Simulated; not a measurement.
# Ta2SiOF2: from a guess to a relaxed structure, part 2 of 4

Aim: relax a trial structure of Ta2SiOF2 and see where it ends.

DFT PBE, scalar-relativistic, plane waves, PAW.

### Step 4. Coarse relaxation

Contents of input.yaml:

```yaml
crystal:
  lattice:
    - [3.51674196, 0.0, 0.0]
    - [-1.75837098, 3.04558787, 0.0]
    - [0.0, 0.0, 7.52484192]
  atoms:
    - { symbol: Ta, position: [0.66666667, 0.33333333, 0.76252103] }
    - { symbol: Ta, position: [0.33333333, 0.66666667, 0.23747897] }
    - { symbol: Si, position: [0.0, 0.0, 0.0] }
    - { symbol: O, position: [0.0, 0.0, 0.5] }
    - { symbol: F, position: [0.66666667, 0.33333333, 0.24350201] }
    - { symbol: F, position: [0.33333333, 0.66666667, 0.75649799] }
basis:
  ecutwfc: 420
kpoints:
  mp_grid: { grid: [6, 6, 2] }
hamiltonian:
  xc: pbe
scf:
  occupations: { method: gaussian, width: 0.1 }
  lower_state_search: "off"
output:
  forces: true
  stress: true
  eigenvalues: true
relax:
  adjacent_minimum: "off"
  f_tol: 0.04
  max_steps: 70
  cell: { stress_tol: 0.4 }
```

Command:

```bash
dft run input.yaml --threads 1 --pin off --max-ram 2560MiB --backend cpu --events-out ev --progress --plain --runs-dir out
```

Output:

```text
Warning: RAYON_NUM_THREADS=1 ignored (pool sized by the plan → 1); use --threads N
Engine: dft, x86_64-unknown-linux-gnu
Pseudopotentials: kind: paw
Pseudopotential: Ta, paw, valence charge 13, recommended cutoff 420 eV (normal), Ta.paw
Pseudopotential: Si, paw, valence charge 4, recommended cutoff 420 eV (normal), Si.paw
Pseudopotential: O, paw, valence charge 6, recommended cutoff 420 eV (normal), O.paw
Pseudopotential: F, paw, valence charge 7, recommended cutoff 420 eV (normal), F.paw
Functional definition: PBE
  parameter kappa = 0.804
  parameter beta = 0.06672455060314922
  exchange = pbe_x(kappa = kappa, mu = beta*pi^2/3)
  correlation = pbe_c(beta = beta)
Crystal: 6 atoms, lattice volume = 80.595 Å³
Basis set: ecut = 420 eV, 1555 PW (Γ), exchange–correlation on 48×48×108 points (8 copies of the dense FFT grid, shifted against one another)
Bands: 31, of which v1, the nominal top of the filled ones, is band 25 counted from 1 (24 counted from 0)
Symmetry: 12 space group operations
Space group: P-3m1 (ITA 164), of the structure as read, at distance tolerance 4.3e-5 Å
k-points: 14 of 72
Non-local potential: Ta, projectors of the file, l = 0: 3, l = 1: 2, l = 2: 2, l = 3: 1
Non-local potential: Si, projectors of the file, l = 0: 2, l = 1: 2, l = 2: 2
Non-local potential: O, projectors of the file, l = 0: 2, l = 1: 2, l = 2: 1
Non-local potential: F, projectors of the file, l = 0: 2, l = 1: 2, l = 2: 1
PAW form: soft (Blöchl's): semilocal exchange-correlation on the pseudo side does not see the compensation charge
PAW one-centre angular grid: Ta, 590 points (default); XC on 64 Gauss nodes
PAW one-centre angular grid: Si, 110 points (default); XC on 64 Gauss nodes
PAW one-centre angular grid: O, 110 points (default); XC on 64 Gauss nodes
PAW one-centre angular grid: F, 110 points (default); XC on 64 Gauss nodes
Initial density: superposition of atomic densities (neutral atoms: chi_scale 0, normalization atom), corrected by the library's trained network
Initial wavefunctions: pseudopotential atomic-orbital guess
Functional: x = pbe(κ = 0.804, μ = 0.2195149727645171), c = pbe(β = 0.06672455060314922)
SCF iter   1: F=—  HF=-22679.995101 eV  |F-HF|=—  |Δ(HF+E_count)|=         —  Δρ=1.09e-2  dr2=1.85e-1  ethr=1.77e-3  ⟨swp⟩=5.7  Hψ=1894  notcnv=0
preconditioner: auto → Kerker (q_TF=auto, 2.520 Å⁻¹)  [metal: Δε(μ)=0.039 eV  Ē_g=8.323 eV  σ=0.100 eV  W_gap=0.21  n_scr=24 (ndim 8)  ℏωp=22.7 eV  f_vac=0.003  D(μ)=3.58/eV (n_scr^D=36)]
SCF iter   2: F=—  HF=-22679.980260 eV  |F-HF|=—  |Δ(HF+E_count)|=   1.48e-2  Δρ=6.09e-3  dr2=8.53e-2  ethr=3.70e-4  ⟨swp⟩=1.0  Hψ=546  notcnv=0
SCF iter   3: F=—  HF=-22679.969213 eV  |F-HF|=—  |Δ(HF+E_count)|=   1.10e-2  Δρ=1.59e-3  dr2=1.06e-2  ethr=1.71e-4  ⟨swp⟩=2.0  Hψ=507  notcnv=0
SCF iter   4: F=—  HF=-22679.967678 eV  |F-HF|=—  |Δ(HF+E_count)|=   1.54e-3  Δρ=8.62e-4  dr2=2.09e-3  ethr=2.12e-5  ⟨swp⟩=2.4  Hψ=547  notcnv=0
SCF iter   5: F=—  HF=-22679.967385 eV  |F-HF|=—  |Δ(HF+E_count)|=   2.92e-4  Δρ=3.39e-4  dr2=1.47e-4  ethr=4.17e-6  ⟨swp⟩=2.0  Hψ=562  notcnv=0
SCF iter   6: F=—  HF=-22679.967369 eV  |F-HF|=—  |Δ(HF+E_count)|=   1.64e-5  Δρ=8.85e-5  dr2=9.97e-6  ethr=2.94e-7  ⟨swp⟩=2.0  Hψ=611  notcnv=0
SCF iter   7: F=—  HF=-22679.968136 eV  |F-HF|=—  |Δ(HF+E_count)|=   7.67e-4  Δρ=3.56e-5  dr2=8.44e-7  ethr=1.99e-8  ⟨swp⟩=2.0  Hψ=756  notcnv=0  defer=1
SCF iter   8: F=-22679.968136 eV  HF=-22679.968136 eV  |F-HF|=1.89e-8  |Δ(HF+E_count)|=   8.58e-8  Δρ=1.00e-5  dr2=6.76e-8  ethr=2.00e-10  ⟨swp⟩=5.8  Hψ=1918  notcnv=0
SCF 1 converged in 8 iterations: F = -22679.968136 eV  dr2 = 6.76e-8
relax step   1: F+E_penalty+E_count = -22679.96813584 eV  Δ(F+E_penalty+E_count) = +0.000e0 eV  max|allowed force component| = 1.467e0 eV/Å  Δτ_max = 0.0000 Å  P = +4.259 GPa  Ω = 80.595 Å³  (8 SCF iters, dr2 threshold 1.00e-7 eV, accepted)
Crystal: 6 atoms, lattice volume = 79.250 Å³
Basis set: ecut = 420 eV, 1529 PW (Γ), exchange–correlation on 48×48×108 points (8 copies of the dense FFT grid, shifted against one another)
Initial density: handed on by an earlier stage of this run
Initial wavefunctions: those handed on with the density
iter 1 solved again at ethr=1.35e-3 eV; its pass at ethr=3.10e-3 eV (dr2=6.74e-1 eV) is discarded
SCF iter   1: F=—  HF=-22681.186974 eV  |F-HF|=—  |Δ(HF+E_count)|=         —  Δρ=2.93e-2  dr2=6.73e-1  ethr=1.35e-3  ⟨swp⟩=1.0  Hψ=2530  notcnv=0
preconditioner: auto → Kerker (q_TF=auto, 2.527 Å⁻¹)  [metal: Δε(μ)=0.046 eV  Ē_g=8.127 eV  σ=0.100 eV  W_gap=0.25  n_scr=22 (ndim 8)  ℏωp=22.8 eV  f_vac=0.000  D(μ)=4.57/eV (n_scr^D=36)]
SCF iter   2: F=—  HF=-22681.076481 eV  |F-HF|=—  |Δ(HF+E_count)|=   1.10e-1  Δρ=1.45e-2  dr2=3.07e-1  ethr=1.35e-3  ⟨swp⟩=1.7  Hψ=459  notcnv=0
SCF iter   3: F=—  HF=-22681.012896 eV  |F-HF|=—  |Δ(HF+E_count)|=   6.36e-2  Δρ=4.12e-3  dr2=5.67e-2  ethr=6.15e-4  ⟨swp⟩=2.0  Hψ=707  notcnv=0
SCF iter   4: F=—  HF=-22681.003585 eV  |F-HF|=—  |Δ(HF+E_count)|=   9.31e-3  Δρ=2.13e-3  dr2=8.86e-3  ethr=1.13e-4  ⟨swp⟩=1.4  Hψ=595  notcnv=0
SCF iter   5: F=—  HF=-22681.002113 eV  |F-HF|=—  |Δ(HF+E_count)|=   1.47e-3  Δρ=5.72e-4  dr2=3.13e-4  ethr=1.77e-5  ⟨swp⟩=2.0  Hψ=588  notcnv=0
SCF iter   6: F=—  HF=-22681.002833 eV  |F-HF|=—  |Δ(HF+E_count)|=   7.20e-4  Δρ=1.81e-4  dr2=3.20e-5  ethr=6.25e-7  ⟨swp⟩=2.0  Hψ=642  notcnv=0
SCF iter   7: F=—  HF=-22681.002833 eV  |F-HF|=—  |Δ(HF+E_count)|=   2.09e-8  Δρ=6.11e-5  dr2=3.10e-6  ethr=6.40e-8  ⟨swp⟩=2.0  Hψ=608  notcnv=0
SCF iter   8: F=-22681.002833 eV  HF=-22681.002833 eV  |F-HF|=1.56e-8  |Δ(HF+E_count)|=   3.09e-7  Δρ=1.12e-5  dr2=1.06e-7  ethr=1.20e-9  ⟨swp⟩=7.0  Hψ=1799  notcnv=0
SCF 2 converged in 8 iterations: F = -22681.002833 eV  dr2 = 1.06e-7
relax step   2: F+E_penalty+E_count = -22681.00283313 eV  Δ(F+E_penalty+E_count) = -1.035e0 eV  max|allowed force component| = 7.962e-1 eV/Å  Δτ_max = 0.1594 Å  P = -0.857 GPa  Ω = 79.250 Å³  energy of the carried Pulay correction = +3.837e-3 eV  (8 SCF iters, dr2 threshold 6.00e-7 eV, accepted)
Crystal: 6 atoms, lattice volume = 76.478 Å³
Basis set: ecut = 420 eV, 1487 PW (Γ), exchange–correlation on 48×48×108 points (8 copies of the dense FFT grid, shifted against one another)
iter 1 solved again at ethr=8.17e-4 eV; its pass at ethr=3.10e-3 eV (dr2=4.09e-1 eV) is discarded
SCF iter   1: F=—  HF=-22681.499931 eV  |F-HF|=—  |Δ(HF+E_count)|=         —  Δρ=2.02e-2  dr2=4.08e-1  ethr=8.17e-4  ⟨swp⟩=1.1  Hψ=2485  notcnv=0
preconditioner: auto → Kerker (q_TF=auto, 2.542 Å⁻¹)  [metal: Δε(μ)=0.007 eV  Ē_g=8.306 eV  σ=0.100 eV  W_gap=0.04  n_scr=22 (ndim 8)  ℏωp=23.3 eV  f_vac=0.000  D(μ)=5.73/eV (n_scr^D=66)]
SCF iter   2: F=—  HF=-22681.440858 eV  |F-HF|=—  |Δ(HF+E_count)|=   5.91e-2  Δρ=1.02e-2  dr2=1.86e-1  ethr=8.16e-4  ⟨swp⟩=1.4  Hψ=446  notcnv=0
SCF iter   3: F=—  HF=-22681.403818 eV  |F-HF|=—  |Δ(HF+E_count)|=   3.70e-2  Δρ=3.31e-3  dr2=2.69e-2  ethr=3.72e-4  ⟨swp⟩=2.0  Hψ=662  notcnv=0
SCF iter   4: F=—  HF=-22681.398999 eV  |F-HF|=—  |Δ(HF+E_count)|=   4.82e-3  Δρ=1.44e-3  dr2=3.18e-3  ethr=5.39e-5  ⟨swp⟩=2.3  Hψ=718  notcnv=0
SCF iter   5: F=—  HF=-22681.398496 eV  |F-HF|=—  |Δ(HF+E_count)|=   5.04e-4  Δρ=3.78e-4  dr2=8.63e-5  ethr=6.36e-6  ⟨swp⟩=2.0  Hψ=580  notcnv=0
SCF iter   6: F=—  HF=-22681.399182 eV  |F-HF|=—  |Δ(HF+E_count)|=   6.87e-4  Δρ=8.78e-5  dr2=5.56e-6  ethr=1.73e-7  ⟨swp⟩=2.0  Hψ=645  notcnv=0
SCF iter   7: F=-22681.399182 eV  HF=-22681.399183 eV  |F-HF|=1.69e-7  |Δ(HF+E_count)|=   3.56e-8  Δρ=3.10e-5  dr2=5.93e-7  ethr=1.20e-9  ⟨swp⟩=8.1  Hψ=1945  notcnv=0
SCF 3 converged in 7 iterations: F = -22681.399182 eV  dr2 = 5.93e-7
relax step   3: F+E_penalty+E_count = -22681.39918235 eV  Δ(F+E_penalty+E_count) = -3.963e-1 eV  max|allowed force component| = 3.636e-1 eV/Å  Δτ_max = 0.1078 Å  P = +0.522 GPa  Ω = 76.478 Å³  energy of the carried Pulay correction = +1.195e-2 eV  (7 SCF iters, dr2 threshold 6.00e-7 eV, accepted)
[... from here on, the SCF cycles and remarks between the steps are left out ...]
relax step   4: F+E_penalty+E_count = -22681.47584167 eV  Δ(F+E_penalty+E_count) = -7.666e-2 eV  max|allowed force component| = 1.020e-1 eV/Å  Δτ_max = 0.0826 Å  P = +0.824 GPa  Ω = 75.495 Å³  energy of the carried Pulay correction = +1.490e-2 eV  (7 SCF iters, dr2 threshold 6.00e-7 eV, accepted)
relax step   5: F+E_penalty+E_count = -22681.48792666 eV  Δ(F+E_penalty+E_count) = -1.208e-2 eV  max|allowed force component| = 1.268e-1 eV/Å  Δτ_max = 0.0207 Å  P = +0.650 GPa  Ω = 75.187 Å³  energy of the carried Pulay correction = +1.583e-2 eV  (6 SCF iters, dr2 threshold 6.00e-7 eV, accepted)
relax step   6: F+E_penalty+E_count = -22681.49848748 eV  Δ(F+E_penalty+E_count) = -1.056e-2 eV  max|allowed force component| = 1.040e-1 eV/Å  Δτ_max = 0.0562 Å  P = +0.105 GPa  Ω = 74.812 Å³  energy of the carried Pulay correction = +1.697e-2 eV  (7 SCF iters, dr2 threshold 6.00e-7 eV, accepted)
relax step   7: F+E_penalty+E_count = -22681.50361441 eV  Δ(F+E_penalty+E_count) = -5.127e-3 eV  max|allowed force component| = 6.191e-2 eV/Å  Δτ_max = 0.0153 Å  P = -0.268 GPa  Ω = 75.101 Å³  energy of the carried Pulay correction = +1.609e-2 eV  (6 SCF iters, dr2 threshold 6.00e-7 eV, accepted)
relax step   8: F+E_penalty+E_count = -22681.50720933 eV  Δ(F+E_penalty+E_count) = -3.595e-3 eV  max|allowed force component| = 1.039e-2 eV/Å  Δτ_max = 0.0308 Å  P = +0.804 GPa  Ω = 74.625 Å³  energy of the carried Pulay correction = +1.754e-2 eV  (7 SCF iters, dr2 threshold 5.53e-7 eV, accepted)
relax step   9: F+E_penalty+E_count = -22681.50684294 eV  Δ(F+E_penalty+E_count) = +3.664e-4 eV  max|allowed force component| = 8.589e-3 eV/Å  Δτ_max = 0.0047 Å  P = -0.183 GPa  Ω = 75.008 Å³  energy of the carried Pulay correction = +1.637e-2 eV  (6 SCF iters, dr2 threshold 6.00e-7 eV, accepted)
relax step  10: F+E_penalty+E_count = -22681.51287269 eV  Δ(F+E_penalty+E_count) = -6.030e-3 eV  max|allowed force component| = 8.776e-3 eV/Å  Δτ_max = 0.0000 Å  P = -0.077 GPa  Ω = 75.008 Å³  stress off target by 4.77e-1 GPa  SCF on the basis re-selected at this cell (its energy is not comparable with the rows above)  (6 SCF iters)
relax step  11: F+E_penalty+E_count = -22681.51356773 eV  Δ(F+E_penalty+E_count) = -6.950e-4 eV  max|allowed force component| = 3.653e-3 eV/Å  Δτ_max = 0.0031 Å  P = +0.010 GPa  Ω = 74.917 Å³  energy of the carried Pulay correction = +3.439e-4 eV  (6 SCF iters, dr2 threshold 5.68e-7 eV, accepted)
iter 1 solved again at ethr=2.58e-8 eV; its pass at ethr=3.10e-3 eV (dr2=1.29e-5 eV) is discarded
SCF iter   1: F=—  HF=-22681.512693 eV  |F-HF|=—  |Δ(HF+E_count)|=         —  Δρ=4.83e-5  dr2=2.66e-7  ethr=2.58e-8  ⟨swp⟩=3.2  Hψ=3155  notcnv=0
preconditioner: auto → Kerker (q_TF=auto, 2.550 Å⁻¹)  [metal: Δε(μ)=0.041 eV  Ē_g=8.554 eV  σ=0.100 eV  W_gap=0.22  n_scr=22 (ndim 8)  ℏωp=23.5 eV  f_vac=0.000  D(μ)=5.01/eV (n_scr^D=42)]
SCF iter   2: F=—  HF=-22681.513176 eV  |F-HF|=—  |Δ(HF+E_count)|=   4.83e-4  Δρ=2.22e-5  dr2=7.51e-8  ethr=5.31e-10  ⟨swp⟩=3.0  Hψ=839  notcnv=0
SCF iter   3: F=—  HF=-22681.513176 eV  |F-HF|=—  |Δ(HF+E_count)|=   5.28e-7  Δρ=1.14e-5  dr2=1.81e-8  ethr=1.50e-10  ⟨swp⟩=2.6  Hψ=640  notcnv=0
iter 4 did not close the SCF: its close was put off for the readings that it lacked (scf_convergence_deferred on its scf_iter line)
SCF iter   4: F=-22681.513176 eV  HF=-22681.513176 eV  |F-HF|=3.64e-10  |Δ(HF+E_count)|=   1.99e-7  Δρ=1.04e-6  dr2=9.21e-10  ethr=3.63e-11  ⟨swp⟩=2.0  Hψ=617  notcnv=0
iter 5 did not close the SCF: its close was put off for the readings that it lacked (scf_convergence_deferred on its scf_iter line)
SCF iter   5: F=-22681.513176 eV  HF=-22681.513176 eV  |F-HF|=5.09e-11  |Δ(HF+E_count)|=  1.56e-10  Δρ=5.32e-7  dr2=1.87e-10  ethr=1.84e-12  ⟨swp⟩=2.4  Hψ=656  notcnv=0
SCF iter   6: F=-22681.513176 eV  HF=-22681.513176 eV  |F-HF|=7.28e-12  |Δ(HF+E_count)|=  1.02e-10  Δρ=1.02e-7  dr2=1.43e-11  ethr=1.00e-12  ⟨swp⟩=2.0  Hψ=1124  notcnv=0
SCF 12 converged in 6 iterations: F = -22681.513176 eV  dr2 = 1.43e-11
relax step  12: F+E_penalty+E_count = -22681.51317647 eV  Δ(F+E_penalty+E_count) = +3.913e-4 eV  max|allowed force component| = 3.497e-3 eV/Å  Δτ_max = 0.0000 Å  P = +0.002 GPa  Ω = 74.917 Å³  stress off target by 1.90e-2 GPa  SCF on the basis re-selected at this cell (its energy is not comparable with the rows above)  (6 SCF iters)
basis re-selected at this cell: Δ(F+E_penalty+E_count) = +3.913e-4 eV, ΔP = -0.008 GPa vs the last step (what re-selecting the basis moved, of the pressure what is left beyond the Pulay correction that the steps carried, after the strain that the cell walked since its last selection, with what the two solves' SCF thresholds leave and, on support functions, any second-order correction that the steps lacked; it is no measure of the basis error at this ecutwfc). This SCF's stress stands 1.90e-2 GPa from its target on what of the cell is left free (relax.cell.stress_tol is 4.00e-1 GPa) and its largest allowed force component is 3.50e-3 eV/Å (relax.f_tol is 4.00e-2 eV/Å): within both
SCF converged after 6 iterations
Free energy (F): -22681.513176 eV
Harris-Foulkes:  -22681.513176 eV  (|F-HF|=7.28e-12)
Internal energy: -22681.488134 eV  (E = F + TS)
E sigma→0 (E₀):  -22681.500655 eV
Entropy (-TS):   -0.025043 eV (-4.174 meV/atom)
Fermi energy:    14.813919 eV
--- Per-component energies (eV) ---
  E_band       = -309.432473
  E_kinetic    = 1359.054609
  E_local      = -3143.520413  (includes V_loc(G=0)·N_el)
  E_nonlocal   = 247.833769
  E_hartree    = 1185.824342
  E_xc         = -722.962803
  E_vxc        = -750.528207  (∫ρ·V_xc dr)
  E_paw        = -17863.497803  (= ΣΔE_a)
  E_vpaw       = -393.927844  (= ΣTr[D̂ρ^β])
  E_aug_tail   = 0.006836  (compensation charges beyond the density's cutoff)
  E_ewald      = -3744.226671
  E_smearing   = -0.025043  (= −TS)
  E_closure    = 0.000000  (closes the sum)
  Σ components = -22681.513176   (vs F -22681.513176, Δ=0.00e0)
--- Forces (eV/Å), atoms counted from 1 ---
  atom   1  Ta    -0.00000000     0.00000000    -0.00338590
  atom   2  Ta     0.00000000    -0.00000000     0.00338590
  atom   3  Si     0.00000000     0.00000000     0.00000000
  atom   4  O      0.00000000     0.00000000     0.00000000
  atom   5  F     -0.00000000     0.00000000     0.00349748
  atom   6  F      0.00000000    -0.00000000    -0.00349748
  max |Σ_I F_I| component: 1.62e-17 eV/Å
--- Stress (GPa, compression-positive) ---
       -0.006289       0.000000      -0.000000
        0.000000      -0.006289      -0.000000
        0.000000      -0.000000       0.019029
  P = ⅓ Tr σ = 0.0022 GPa (0.022 kbar)
--- Band table (eV; the first three rows and the last of 14) ---
  k-point 0: bands = ["-55.2192", "-55.2126", "-21.8228", "-21.8228", "-21.8000", "-21.8000", "-21.4253", "-21.2871", "-13.2361", "-13.1542", "-4.9278", "4.1296", "4.1296", "4.3082", "4.3082", "4.7803", "5.9809", "7.3621", "8.3972", "9.6309", "9.6309", "13.7869", "13.7869", "13.7910", "13.8522", "14.7175", "14.7175", "15.9465", "16.9137", "16.9330", "16.9330"]
  k-point 1: bands = ["-55.2190", "-55.2127", "-21.8220", "-21.8220", "-21.8007", "-21.8007", "-21.4152", "-21.2977", "-13.2261", "-13.1615", "-4.9281", "4.1332", "4.1332", "4.2992", "4.2992", "4.6425", "5.8595", "7.2027", "9.6381", "9.6381", "9.6890", "11.9292", "13.7770", "13.7770", "14.2053", "15.2106", "15.2106", "15.5268", "16.3581", "16.3581", "17.7918"]
  k-point 2: bands = ["-55.2177", "-55.2119", "-21.8919", "-21.8708", "-21.8344", "-21.8069", "-21.4106", "-21.2897", "-13.1128", "-13.0473", "-4.9567", "4.0411", "4.1325", "4.3316", "4.5031", "5.1272", "5.8712", "7.2265", "8.9399", "9.4164", "9.5801", "12.9354", "13.4957", "13.6098", "14.5656", "14.9102", "15.3903", "15.5400", "16.5522", "16.7414", "16.9067"]
  k-point 13: bands = ["-55.2109", "-55.2109", "-22.0627", "-22.0627", "-21.9295", "-21.8808", "-21.3304", "-21.3304", "-12.6977", "-12.6977", "-4.9288", "4.1036", "4.1036", "4.8515", "5.2719", "5.2719", "5.3498", "7.9099", "9.1842", "9.4773", "9.4773", "11.1887", "12.4427", "12.4427", "14.8692", "15.6360", "15.6360", "15.8751", "15.8751", "16.4309", "17.4211"]
--- Relaxed structure (10 steps of the walk, 10 accepted, 2 SCFs on fresh bases) ---
  F+E_penalty+E_count = -22681.51317647 eV   max|allowed force component| = 3.497e-3 eV/Å   (the final SCF, on the basis selected at the relaxed cell)
  cell:  # Å, volume = 74.9171 Å³
    - [3.6557309351734606, 1.9338603913228637e-33, -2.6098910810921154e-17]
    - [-1.8278654675867303, 3.165955859260859, 1.7482955187795704e-18]
    - [-5.58443526880375e-17, -2.7922176344018725e-17, 6.472942651475415]
  atoms:
    - { symbol: Ta, position: [0.6666666666666667, 0.33333333333333337, 0.7091155105027418] }
    - { symbol: Ta, position: [0.33333333333333337, 0.6666666666666667, 0.2908844894972584] }
    - { symbol: Si, position: [-8.270979755725058e-35, -1.5743308979156875e-34, 3.9382700256473234e-19] }
    - { symbol: O, position: [0.0, 0.0, 0.5] }
    - { symbol: F, position: [0.6666666666666667, 0.33333333333333337, 0.2836797801854131] }
    - { symbol: F, position: [0.33333333333333337, 0.6666666666666667, 0.7163202198145873] }
```

Wall time 52 s (1 thread of AMD EPYC (Zen 3), shared host); peak memory 0.4 GiB.

The steps of the relaxation:

| step | E - E(step 1) (eV/cell) | largest force component (eV/Å) | pressure (GPa) | volume (Å³) |
| --- | --- | --- | --- | --- |
| 1 | 0.0000 | 1.4665 | 4.26 | 80.60 |
| 2 | -1.0347 | 0.7962 | -0.86 | 79.25 |
| 3 | -1.4310 | 0.3636 | 0.52 | 76.48 |
| 4 | -1.5077 | 0.1020 | 0.82 | 75.49 |
| 5 | -1.5198 | 0.1268 | 0.65 | 75.19 |
| 6 | -1.5304 | 0.1040 | 0.11 | 74.81 |
| 7 | -1.5355 | 0.0619 | -0.27 | 75.10 |
| 8 | -1.5391 | 0.0104 | 0.80 | 74.63 |
| 9 | -1.5387 | 0.0086 | -0.18 | 75.01 |
| 10 | -1.5447 | 0.0088 | -0.08 | 75.01 |
| 11 | -1.5454 | 0.0037 | 0.01 | 74.92 |
| 12 | -1.5450 | 0.0035 | 0.00 | 74.92 |

Step 1 is the start. Steps 10, 12 each repeat the geometry before them on a plane-wave basis chosen anew, so the energy can jump there without any move.

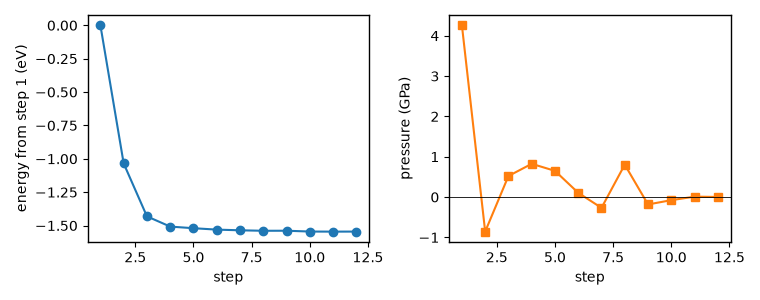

Energy and pressure along the relaxation.

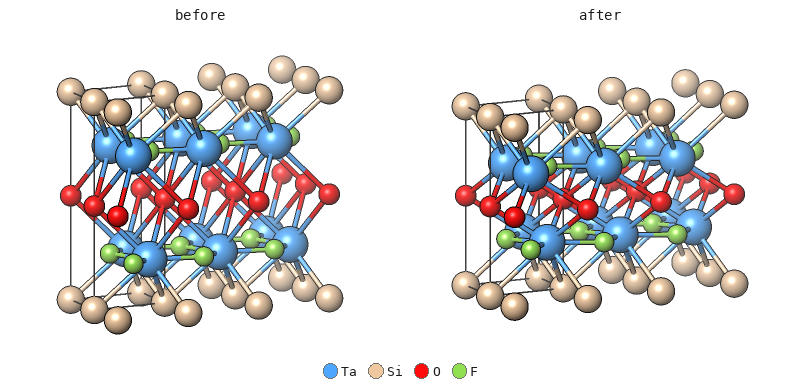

Before and after, at one scale.

|  | before | after | change |
| --- | --- | --- | --- |
| a (Å) | 3.517 | 3.656 | +4.0 % |
| b (Å) | 3.517 | 3.656 | +4.0 % |
| c (Å) | 7.525 | 6.473 | -14.0 % |
| volume (Å³/atom) | 13.43 | 12.49 | -7.0 % |
| shortest distance (Å) | 2.031 | 2.111 | +4.0 % |
| space group (0.01 Å) | P-3m1 | P-3m1 | same |

The run keeps the 12 symmetry operations of the start, so it could not have lowered the symmetry.

[end of part 2 of 4]
